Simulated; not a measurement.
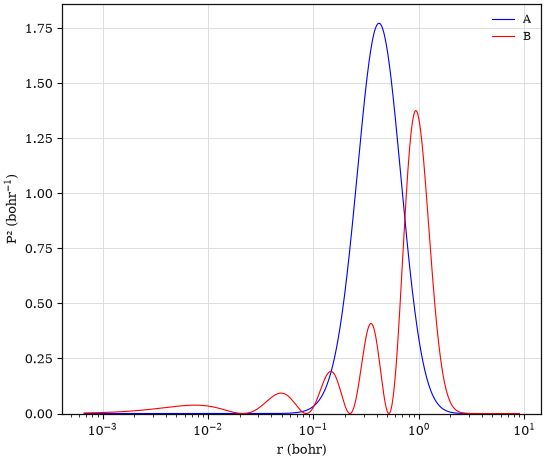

The rhenium ion Re⁺ in the configuration [Xe] 4f14 5d4 6s2 (5d3/2: 4). Computed with the in-house radial solver: Dirac Kohn-Sham, PBE, spin-unpolarised, spherical densities, finite nucleus.

The plot shows the radial probability densities P² (large components) of 4f7/2 and 5s.

**Which curve belongs to which orbital?**

A is 4f7/2; B is 5s. 4f7/2: outer maximum at 0.419 bohr, ⟨r⟩ = 0.585 bohr, 0 nodes, eigenvalue −51.2 eV; 5s: outer maximum at 0.938 bohr, ⟨r⟩ = 1.04 bohr, 4 nodes, eigenvalue −95.1 eV.

Time and hardware: the run behind this took 0.28 s (wall time) on one thread (processor not recorded).
